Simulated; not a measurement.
**AsN (triplet): PBE, BLYP, r2SCAN, B97M-V, PBE0, B3LYP over vertical spin and charge gaps, def2-QZVPP**

Aim: run AsN (triplet) with these functionals over vertical spin and charge gaps, and hold them against the top wave-function level at the same points.

Method: def2-QZVPP, all electrons in the functionals; program: unnamed code, Gaussian basis.

The runs, in order: PBE, BLYP, r2SCAN, B97M-V, PBE0, B3LYP, at charge 0, triplet; charge 0, singlet; charge 0, quintet; charge 1, doublet; charge 1, quartet.

10 further runs of the same task are left out: 10 set aside as unsound or not needed.

### Step 1. The geometry

The geometry is a PBE0/def2-TZVP stationary point (not a proven minimum). No spin-orbit coupling is included. The filled d shell of As may be among the frozen orbitals whatever the setting's name suggests; the logs give the count.

2 atoms, charge 0, spin multiplicity 3.

Atoms are counted from 1 here; the program's logs count them from 0.

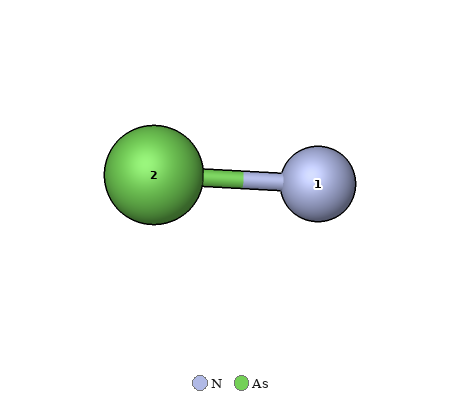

The structure; nitrogen light blue, arsenic green; atoms are numbered from 1 in the order of the file.

No dispersion term is added; B97M-V holds VV10 nonlocal correlation. B3LYP takes the VWN-RPA correlation.

The geometry shown and the zero of energy belong to the point charge 0, triplet. The yardstick, RCCSD(T), and other wave-function levels (R restricted, U unrestricted, valence and pair active spaces) come from earlier runs.

### Step 2. PBE, charge 0, triplet

Contents of in.yaml:

```yaml
crystal:
  periodic: [false, false, false]
  atoms:
    - {symbol: N, position_ang: [0.000000, 0.000000, 0.000000]}
    - {symbol: As, position_ang: [0.000000, 0.000000, 1.763000]}
basis:
  gaussian: {orbitals: "def2-QZVPP.json"}
magnetization: {spin_polarized: true, initial_magnetization: 2}
hamiltonian: {xc: {name: PBE}}
output: {orbitals: {seedname: orbitals}}
```

Command:

```sh
$ dft run in.yaml --threads 1 --pin off --events-out ev --progress --plain --max-ram 2393MiB
```

What it wrote (excerpt; [...] marks lines left out):

```text
Functional definition: PBE
  name "PBE"
  cite "Perdew, Burke & Ernzerhof, Phys. Rev. Lett. 77, 3865 (1996) doi:10.1103/PhysRevLett.77.3865"
  parent pbe
[...]
658 factors; their error is unknown
[...]
mean field -62318.37587189 eV, -2290.1580723797 hartree, gradient 1.5e-5 eV, S^2 2.008650; 15 other end points of the search recorded, 0 dependent functions left out
reference -62318.37590230 eV, -2290.1580734972 hartree; 21, 19 occupied and 125, 127 virtual orbitals, 658 factors
Total energy: -62318.37590230 eV, -2290.1580734972 hartree
```

Run time: 42 s. Hardware: 1 thread of Arm Neoverse N1, shared host; peak memory 0.26 GiB.

From the report: ⟨S²⟩ of the determinant 2.009 (pure triplet: 2.00).

### Step 3. PBE, charge 0, singlet

Changes to in.yaml since step 2:

```diff
@@ -7,3 +7,3 @@
   gaussian: {orbitals: "def2-QZVPP.json"}
-magnetization: {spin_polarized: true, initial_magnetization: 2}
+magnetization: {spin_polarized: true, initial_magnetization: 0}
 hamiltonian: {xc: {name: PBE}}
```

Launched as before.

What it wrote (excerpt; [...] marks lines left out):

```text
Functional definition: PBE
  name "PBE"
  cite "Perdew, Burke & Ernzerhof, Phys. Rev. Lett. 77, 3865 (1996) doi:10.1103/PhysRevLett.77.3865"
  parent pbe
[...]
658 factors; their error is unknown
[...]
mean field -62320.76597901 eV, -2290.2459071963 hartree, gradient 2.4e-5 eV, S^2 0.000000; 1 other end points of the search recorded, 0 dependent functions left out
reference -62320.76600776 eV, -2290.2459082527 hartree; 20, 20 occupied and 126, 126 virtual orbitals, 658 factors
Total energy: -62320.76600776 eV, -2290.2459082527 hartree
```

Run time: 6 s. Hardware: 1 thread of Arm Neoverse N1, shared host.

From the report: ⟨S²⟩ of the determinant 0.000 (pure singlet: 0.00).

From charge 0, triplet: -55.1 kcal/mol.

### Step 4. PBE, charge 0, quintet

Changes to in.yaml since step 3:

```diff
@@ -7,3 +7,3 @@
   gaussian: {orbitals: "def2-QZVPP.json"}
-magnetization: {spin_polarized: true, initial_magnetization: 0}
+magnetization: {spin_polarized: true, initial_magnetization: 4}
 hamiltonian: {xc: {name: PBE}}
```

Launched as before.

What it wrote (excerpt; [...] marks lines left out):

```text
Functional definition: PBE
  name "PBE"
  cite "Perdew, Burke & Ernzerhof, Phys. Rev. Lett. 77, 3865 (1996) doi:10.1103/PhysRevLett.77.3865"
  parent pbe
[...]
658 factors; their error is unknown
[...]
mean field -62316.15231118 eV, -2290.0763580306 hartree, gradient 8.8e-6 eV, S^2 6.008759; 5 other end points of the search recorded, 0 dependent functions left out
reference -62316.15234450 eV, -2290.0763592552 hartree; 22, 18 occupied and 124, 128 virtual orbitals, 658 factors
Total energy: -62316.15234450 eV, -2290.0763592552 hartree
```

Run time: 14 s. Hardware: 1 thread of Arm Neoverse N1, shared host.

From the report: ⟨S²⟩ of the determinant 6.009 (pure quintet: 6.00).

From charge 0, triplet: +51.3 kcal/mol.

### Step 5. PBE, charge 1, doublet

Changes to in.yaml since step 4:

```diff
@@ -7,3 +7,4 @@
   gaussian: {orbitals: "def2-QZVPP.json"}
-magnetization: {spin_polarized: true, initial_magnetization: 4}
+total_charge: 1
+magnetization: {spin_polarized: true, initial_magnetization: 1}
 hamiltonian: {xc: {name: PBE}}
```

Same command.

What it wrote (excerpt; [...] marks lines left out):

```text
Functional definition: PBE
  name "PBE"
  cite "Perdew, Burke & Ernzerhof, Phys. Rev. Lett. 77, 3865 (1996) doi:10.1103/PhysRevLett.77.3865"
  parent pbe
[...]
658 factors; their error is unknown
[...]
mean field -62309.78249997 eV, -2289.8422717863 hartree, gradient 3.6e-6 eV, S^2 0.760360; 9 other end points of the search recorded, 0 dependent functions left out
reference -62309.78253073 eV, -2289.8422729168 hartree; 20, 19 occupied and 126, 127 virtual orbitals, 658 factors
Total energy: -62309.78253073 eV, -2289.8422729168 hartree
```

Run time: 32 s. Hardware: 1 thread of Arm Neoverse N1, shared host; peak memory 0.25 GiB.

From the report: ⟨S²⟩ of the determinant 0.760 (pure doublet: 0.75).

From charge 0, triplet: +198.2 kcal/mol.

### Step 6. PBE, charge 1, quartet

Changes to in.yaml since step 5:

```diff
@@ -8,3 +8,3 @@
 total_charge: 1
-magnetization: {spin_polarized: true, initial_magnetization: 1}
+magnetization: {spin_polarized: true, initial_magnetization: 3}
 hamiltonian: {xc: {name: PBE}}
```

The command is unchanged.

What it wrote (excerpt; [...] marks lines left out):

```text
Functional definition: PBE
  name "PBE"
  cite "Perdew, Burke & Ernzerhof, Phys. Rev. Lett. 77, 3865 (1996) doi:10.1103/PhysRevLett.77.3865"
  parent pbe
[...]
658 factors; their error is unknown
[...]
mean field -62307.41669300 eV, -2289.7553299838 hartree, gradient 9.0e-6 eV, S^2 3.758981; 14 other end points of the search recorded, 0 dependent functions left out
reference -62307.41672716 eV, -2289.7553312391 hartree; 21, 18 occupied and 125, 128 virtual orbitals, 658 factors
Total energy: -62307.41672716 eV, -2289.7553312391 hartree
```

It took 49 s on 1 thread of Arm Neoverse N1, shared host; peak memory 0.27 GiB.

From the report: ⟨S²⟩ of the determinant 3.759 (pure quartet: 3.75).

From charge 0, triplet: +252.7 kcal/mol.

### Step 7. BLYP, charge 0, triplet

Contents of in.yaml:

```yaml
crystal:
  periodic: [false, false, false]
  atoms:
    - {symbol: N, position_ang: [0.000000, 0.000000, 0.000000]}
    - {symbol: As, position_ang: [0.000000, 0.000000, 1.763000]}
basis:
  gaussian: {orbitals: "def2-QZVPP.json"}
magnetization: {spin_polarized: true, initial_magnetization: 2}
hamiltonian: {xc: {name: BLYP}}
```

Same command.

What it wrote (excerpt; [...] marks lines left out):

```text
Functional definition: BLYP
  name "BLYP"
  cite "Becke, Phys. Rev. A 38, 3098 (1988) doi:10.1103/PhysRevA.38.3098"
  cite "Lee, Yang & Parr, Phys. Rev. B 37, 785 (1988) doi:10.1103/PhysRevB.37.785"
[...]
658 factors; their error is unknown
[...]
mean field -62330.54517257 eV, -2290.6052859311 hartree, gradient 1.5e-5 eV, S^2 2.009171; 10 other end points of the search recorded, 0 dependent functions left out
reference -62330.54540978 eV, -2290.6052946482 hartree; 21, 19 occupied and 125, 127 virtual orbitals, 658 factors
Total energy: -62330.54540978 eV, -2290.6052946482 hartree
```

Run time: 32 s. Hardware: 1 thread of Arm Neoverse N1, shared host; peak memory 0.26 GiB.

From the report: ⟨S²⟩ of the determinant 2.009 (pure triplet: 2.00).

### Step 8. BLYP, charge 0, singlet

Changes to in.yaml since step 7:

```diff
@@ -7,3 +7,3 @@
   gaussian: {orbitals: "def2-QZVPP.json"}
-magnetization: {spin_polarized: true, initial_magnetization: 2}
+magnetization: {spin_polarized: true, initial_magnetization: 0}
 hamiltonian: {xc: {name: BLYP}}
```

Same command.

What it wrote (excerpt; [...] marks lines left out):

```text
Functional definition: BLYP
  name "BLYP"
  cite "Becke, Phys. Rev. A 38, 3098 (1988) doi:10.1103/PhysRevA.38.3098"
  cite "Lee, Yang & Parr, Phys. Rev. B 37, 785 (1988) doi:10.1103/PhysRevB.37.785"
[...]
658 factors; their error is unknown
[...]
mean field -62332.99422296 eV, -2290.6952868726 hartree, gradient 2.8e-5 eV, S^2 0.000000; 1 other end points of the search recorded, 0 dependent functions left out
reference -62332.99445740 eV, -2290.6952954884 hartree; 20, 20 occupied and 126, 126 virtual orbitals, 658 factors
Total energy: -62332.99445740 eV, -2290.6952954884 hartree
```

Run time: 5.5 s. Hardware: 1 thread of Arm Neoverse N1, shared host.

From the report: ⟨S²⟩ of the determinant 0.000 (pure singlet: 0.00).

From charge 0, triplet: -56.5 kcal/mol.

### Step 9. BLYP, charge 0, quintet

Changes to in.yaml since step 8:

```diff
@@ -7,3 +7,3 @@
   gaussian: {orbitals: "def2-QZVPP.json"}
-magnetization: {spin_polarized: true, initial_magnetization: 0}
+magnetization: {spin_polarized: true, initial_magnetization: 4}
 hamiltonian: {xc: {name: BLYP}}
```

The command is unchanged.

What it wrote (excerpt; [...] marks lines left out):

```text
Functional definition: BLYP
  name "BLYP"
  cite "Becke, Phys. Rev. A 38, 3098 (1988) doi:10.1103/PhysRevA.38.3098"
  cite "Lee, Yang & Parr, Phys. Rev. B 37, 785 (1988) doi:10.1103/PhysRevB.37.785"
[...]
658 factors; their error is unknown
[...]
mean field -62328.16731013 eV, -2290.5179010980 hartree, gradient 1.0e-5 eV, S^2 6.007208; 5 other end points of the search recorded, 0 dependent functions left out
reference -62328.16755633 eV, -2290.5179101456 hartree; 22, 18 occupied and 124, 128 virtual orbitals, 658 factors
Total energy: -62328.16755633 eV, -2290.5179101456 hartree
```

It took 14 s on 1 thread of Arm Neoverse N1, shared host.

From the report: ⟨S²⟩ of the determinant 6.007 (pure quintet: 6.00).

From charge 0, triplet: +54.8 kcal/mol.

### Step 10. BLYP, charge 1, doublet

Changes to in.yaml since step 9:

```diff
@@ -7,3 +7,4 @@
   gaussian: {orbitals: "def2-QZVPP.json"}
-magnetization: {spin_polarized: true, initial_magnetization: 4}
+total_charge: 1
+magnetization: {spin_polarized: true, initial_magnetization: 1}
 hamiltonian: {xc: {name: BLYP}}
```

The command is unchanged.

What it wrote (excerpt; [...] marks lines left out):

```text
Functional definition: BLYP
  name "BLYP"
  cite "Becke, Phys. Rev. A 38, 3098 (1988) doi:10.1103/PhysRevA.38.3098"
  cite "Lee, Yang & Parr, Phys. Rev. B 37, 785 (1988) doi:10.1103/PhysRevB.37.785"
[...]
658 factors; their error is unknown
[...]
mean field -62322.13176027 eV, -2290.2960987317 hartree, gradient 2.2e-6 eV, S^2 0.759628; 11 other end points of the search recorded, 0 dependent functions left out
reference -62322.13199932 eV, -2290.2961075167 hartree; 20, 19 occupied and 126, 127 virtual orbitals, 658 factors
Total energy: -62322.13199932 eV, -2290.2961075167 hartree
```

Wall time 35 s (1 thread of Arm Neoverse N1, shared host).

From the report: ⟨S²⟩ of the determinant 0.760 (pure doublet: 0.75).

From charge 0, triplet: +194.0 kcal/mol.

### Step 11. BLYP, charge 1, quartet

Changes to in.yaml since step 10:

```diff
@@ -8,3 +8,3 @@
 total_charge: 1
-magnetization: {spin_polarized: true, initial_magnetization: 1}
+magnetization: {spin_polarized: true, initial_magnetization: 3}
 hamiltonian: {xc: {name: BLYP}}
```

Same command.

What it wrote (excerpt; [...] marks lines left out):

```text
Functional definition: BLYP
  name "BLYP"
  cite "Becke, Phys. Rev. A 38, 3098 (1988) doi:10.1103/PhysRevA.38.3098"
  cite "Lee, Yang & Parr, Phys. Rev. B 37, 785 (1988) doi:10.1103/PhysRevB.37.785"
[...]
658 factors; their error is unknown
[...]
mean field -62319.66910003 eV, -2290.2055976373 hartree, gradient 7.3e-6 eV, S^2 3.758675; 14 other end points of the search recorded, 0 dependent functions left out
reference -62319.66934095 eV, -2290.2056064909 hartree; 21, 18 occupied and 125, 128 virtual orbitals, 658 factors
Total energy: -62319.66934095 eV, -2290.2056064909 hartree
```

Wall time 47 s (1 thread of Arm Neoverse N1, shared host); peak memory 0.26 GiB.

From the report: ⟨S²⟩ of the determinant 3.759 (pure quartet: 3.75).

From charge 0, triplet: +250.8 kcal/mol.

### Step 12. r2SCAN, charge 0, triplet

Contents of in.yaml:

```yaml
crystal:
  periodic: [false, false, false]
  atoms:
    - {symbol: N, position_ang: [0.000000, 0.000000, 0.000000]}
    - {symbol: As, position_ang: [0.000000, 0.000000, 1.763000]}
basis:
  gaussian: {orbitals: "def2-QZVPP.json"}
magnetization: {spin_polarized: true, initial_magnetization: 2}
hamiltonian: {xc: {name: r2SCAN}}
```

The command is unchanged.

What it wrote (excerpt; [...] marks lines left out):

```text
Functional definition: r2SCAN
  name "r2SCAN"
  cite "Furness, Kaplan, Ning, Perdew & Sun, J. Phys. Chem. Lett. 11, 8208 (2020) doi:10.1021/acs.jpclett.0c02405"
  cite "Furness, Kaplan, Ning, Perdew & Sun, J. Phys. Chem. Lett. 11, 9248 (2020) doi:10.1021/acs.jpclett.0c03077"
  parent r2scan
[...]
658 factors; their error is unknown
[...]
mean field -62327.99698137 eV, -2290.5116416316 hartree, gradient 1.9e-5 eV, S^2 2.036252; 12 other end points of the search recorded, 0 dependent functions left out
reference -62327.99699277 eV, -2290.5116420505 hartree; 21, 19 occupied and 125, 127 virtual orbitals, 658 factors
Total energy: -62327.99699277 eV, -2290.5116420505 hartree
```

Wall time 86 s (1 thread of Arm Neoverse N1, shared host); peak memory 0.3 GiB.

From the report: ⟨S²⟩ of the determinant 2.036 (pure triplet: 2.00).

### Step 13. r2SCAN, charge 0, singlet

Changes to in.yaml since step 12:

```diff
@@ -7,3 +7,3 @@
   gaussian: {orbitals: "def2-QZVPP.json"}
-magnetization: {spin_polarized: true, initial_magnetization: 2}
+magnetization: {spin_polarized: true, initial_magnetization: 0}
 hamiltonian: {xc: {name: r2SCAN}}
```

Launched as before.

What it wrote (excerpt; [...] marks lines left out):

```text
Functional definition: r2SCAN
  name "r2SCAN"
  cite "Furness, Kaplan, Ning, Perdew & Sun, J. Phys. Chem. Lett. 11, 8208 (2020) doi:10.1021/acs.jpclett.0c02405"
  cite "Furness, Kaplan, Ning, Perdew & Sun, J. Phys. Chem. Lett. 11, 9248 (2020) doi:10.1021/acs.jpclett.0c03077"
  parent r2scan
[...]
658 factors; their error is unknown
[...]
mean field -62330.02728161 eV, -2290.5862537891 hartree, gradient 1.3e-6 eV, S^2 0.042475; 4 other end points of the search recorded, 0 dependent functions left out
reference -62330.02729264 eV, -2290.5862541945 hartree; 20, 20 occupied and 126, 126 virtual orbitals, 658 factors
Total energy: -62330.02729264 eV, -2290.5862541945 hartree
```

Run time: 50 s. Hardware: 1 thread of Arm Neoverse N1, shared host; peak memory 0.28 GiB.

From the report: ⟨S²⟩ of the determinant 0.042 (pure singlet: 0.00).

From charge 0, triplet: -46.8 kcal/mol.

### Step 14. r2SCAN, charge 0, quintet

Changes to in.yaml since step 13:

```diff
@@ -7,3 +7,3 @@
   gaussian: {orbitals: "def2-QZVPP.json"}
-magnetization: {spin_polarized: true, initial_magnetization: 0}
+magnetization: {spin_polarized: true, initial_magnetization: 4}
 hamiltonian: {xc: {name: r2SCAN}}
```

Same command.

What it wrote (excerpt; [...] marks lines left out):

```text
Functional definition: r2SCAN
  name "r2SCAN"
  cite "Furness, Kaplan, Ning, Perdew & Sun, J. Phys. Chem. Lett. 11, 8208 (2020) doi:10.1021/acs.jpclett.0c02405"
  cite "Furness, Kaplan, Ning, Perdew & Sun, J. Phys. Chem. Lett. 11, 9248 (2020) doi:10.1021/acs.jpclett.0c03077"
  parent r2scan
[...]
658 factors; their error is unknown
[...]
mean field -62326.06983989 eV, -2290.4408204884 hartree, gradient 9.9e-6 eV, S^2 6.020051; 4 other end points of the search recorded, 0 dependent functions left out
reference -62326.06985174 eV, -2290.4408209241 hartree; 22, 18 occupied and 124, 128 virtual orbitals, 658 factors
Total energy: -62326.06985174 eV, -2290.4408209241 hartree
```

It took 27 s on 1 thread of Arm Neoverse N1, shared host; peak memory 0.25 GiB.

From the report: ⟨S²⟩ of the determinant 6.020 (pure quintet: 6.00).

From charge 0, triplet: +44.4 kcal/mol.

### Step 15. r2SCAN, charge 1, doublet

Changes to in.yaml since step 14:

```diff
@@ -7,3 +7,4 @@
   gaussian: {orbitals: "def2-QZVPP.json"}
-magnetization: {spin_polarized: true, initial_magnetization: 4}
+total_charge: 1
+magnetization: {spin_polarized: true, initial_magnetization: 1}
 hamiltonian: {xc: {name: r2SCAN}}
```

The command is unchanged.

What it wrote (excerpt; [...] marks lines left out):

```text
Functional definition: r2SCAN
  name "r2SCAN"
  cite "Furness, Kaplan, Ning, Perdew & Sun, J. Phys. Chem. Lett. 11, 8208 (2020) doi:10.1021/acs.jpclett.0c02405"
  cite "Furness, Kaplan, Ning, Perdew & Sun, J. Phys. Chem. Lett. 11, 9248 (2020) doi:10.1021/acs.jpclett.0c03077"
  parent r2scan
[...]
658 factors; their error is unknown
[...]
mean field -62319.11521462 eV, -2290.1852427240 hartree, gradient 8.0e-6 eV, S^2 0.799647; 8 other end points of the search recorded, 0 dependent functions left out
reference -62319.11522590 eV, -2290.1852431384 hartree; 20, 19 occupied and 126, 127 virtual orbitals, 658 factors
Total energy: -62319.11522590 eV, -2290.1852431384 hartree
```

Wall time 88 s (1 thread of Arm Neoverse N1, shared host); peak memory 0.27 GiB.

From the report: ⟨S²⟩ of the determinant 0.800 (pure doublet: 0.75).

From charge 0, triplet: +204.8 kcal/mol.

### Step 16. r2SCAN, charge 1, quartet

Changes to in.yaml since step 15:

```diff
@@ -8,3 +8,3 @@
 total_charge: 1
-magnetization: {spin_polarized: true, initial_magnetization: 1}
+magnetization: {spin_polarized: true, initial_magnetization: 3}
 hamiltonian: {xc: {name: r2SCAN}}
```

Launched as before.

What it wrote (excerpt; [...] marks lines left out):

```text
Functional definition: r2SCAN
  name "r2SCAN"
  cite "Furness, Kaplan, Ning, Perdew & Sun, J. Phys. Chem. Lett. 11, 8208 (2020) doi:10.1021/acs.jpclett.0c02405"
  cite "Furness, Kaplan, Ning, Perdew & Sun, J. Phys. Chem. Lett. 11, 9248 (2020) doi:10.1021/acs.jpclett.0c03077"
  parent r2scan
[...]
658 factors; their error is unknown
[...]
mean field -62317.04817728 eV, -2290.1092805027 hartree, gradient 8.6e-6 eV, S^2 3.767721; 14 other end points of the search recorded, 0 dependent functions left out
reference -62317.04818965 eV, -2290.1092809574 hartree; 21, 18 occupied and 125, 128 virtual orbitals, 658 factors
Total energy: -62317.04818965 eV, -2290.1092809574 hartree
```

It took 2.6 min on 1 thread of Arm Neoverse N1, shared host; peak memory 0.31 GiB.

From the report: ⟨S²⟩ of the determinant 3.768 (pure quartet: 3.75).

From charge 0, triplet: +252.5 kcal/mol.

### Step 17. B97M-V, charge 0, triplet

Contents of in.yaml:

```yaml
crystal:
  periodic: [false, false, false]
  atoms:
    - {symbol: N, position_ang: [0.000000, 0.000000, 0.000000]}
    - {symbol: As, position_ang: [0.000000, 0.000000, 1.763000]}
basis:
  gaussian: {orbitals: "def2-QZVPP.json"}
magnetization: {spin_polarized: true, initial_magnetization: 2}
hamiltonian: {xc: {name: B97M-V}}
```

The command is unchanged.

What it wrote (excerpt; [...] marks lines left out):

```text
Functional definition: B97M-V
  name "B97M-V"
  cite "Mardirossian & Head-Gordon, J. Chem. Phys. 142, 074111 (2015) doi:10.1063/1.4907719"
  cite "Becke, J. Chem. Phys. 107, 8554 (1997) doi:10.1063/1.475007"
  cite "Vydrov & Van Voorhis, J. Chem. Phys. 133, 244103 (2010) doi:10.1063/1.3521275"
  # Of w^i u^j: cxij and so on, Table III.
[...]
  gx(w, u) = cx00 + cx01*u + cx02*u^2 + (cx10 + cx11*u)*w
[...]
  gos(w, u) = cos00 + cos01*u + cos03*u^3 + cos10*w + cos32*w^3*u^2
[...]
      + integral(e_c_pw_mod_opposite_spin*gos(b97_w_opposite, b97_u_opposite)) + vv10(b, c)
658 factors; their error is unknown
[...]
mean field -62317.32836756 eV, -2290.1195773054 hartree, gradient 3.2e-5 eV, S^2 2.029608; 13 other end points of the search recorded, 0 dependent functions left out
reference -62317.32841062 eV, -2290.1195788879 hartree; 21, 19 occupied and 125, 127 virtual orbitals, 658 factors
Total energy: -62317.32841062 eV, -2290.1195788879 hartree
```

Wall time 1.8 min (1 thread of Arm Neoverse N1, shared host); peak memory 0.33 GiB.

From the report: ⟨S²⟩ of the determinant 2.030 (pure triplet: 2.00).

### Step 18. B97M-V, charge 0, singlet

Changes to in.yaml since step 17:

```diff
@@ -7,3 +7,3 @@
   gaussian: {orbitals: "def2-QZVPP.json"}
-magnetization: {spin_polarized: true, initial_magnetization: 2}
+magnetization: {spin_polarized: true, initial_magnetization: 0}
 hamiltonian: {xc: {name: B97M-V}}
```

Same command.

What it wrote (excerpt; [...] marks lines left out):

```text
Functional definition: B97M-V
  name "B97M-V"
  cite "Mardirossian & Head-Gordon, J. Chem. Phys. 142, 074111 (2015) doi:10.1063/1.4907719"
  cite "Becke, J. Chem. Phys. 107, 8554 (1997) doi:10.1063/1.475007"
  cite "Vydrov & Van Voorhis, J. Chem. Phys. 133, 244103 (2010) doi:10.1063/1.3521275"
  # Of w^i u^j: cxij and so on, Table III.
[...]
  gx(w, u) = cx00 + cx01*u + cx02*u^2 + (cx10 + cx11*u)*w
[...]
  gos(w, u) = cos00 + cos01*u + cos03*u^3 + cos10*w + cos32*w^3*u^2
[...]
      + integral(e_c_pw_mod_opposite_spin*gos(b97_w_opposite, b97_u_opposite)) + vv10(b, c)
658 factors; their error is unknown
[...]
mean field -62319.38444894 eV, -2290.1951369028 hartree, gradient 9.7e-6 eV, S^2 0.029806; 4 other end points of the search recorded, 0 dependent functions left out
reference -62319.38448982 eV, -2290.1951384049 hartree; 20, 20 occupied and 126, 126 virtual orbitals, 658 factors
Total energy: -62319.38448982 eV, -2290.1951384049 hartree
```

It took 74 s on 1 thread of Arm Neoverse N1, shared host; peak memory 0.32 GiB.

From the report: ⟨S²⟩ of the determinant 0.030 (pure singlet: 0.00).

From charge 0, triplet: -47.4 kcal/mol.

(Part 1 of 2 ends here.)
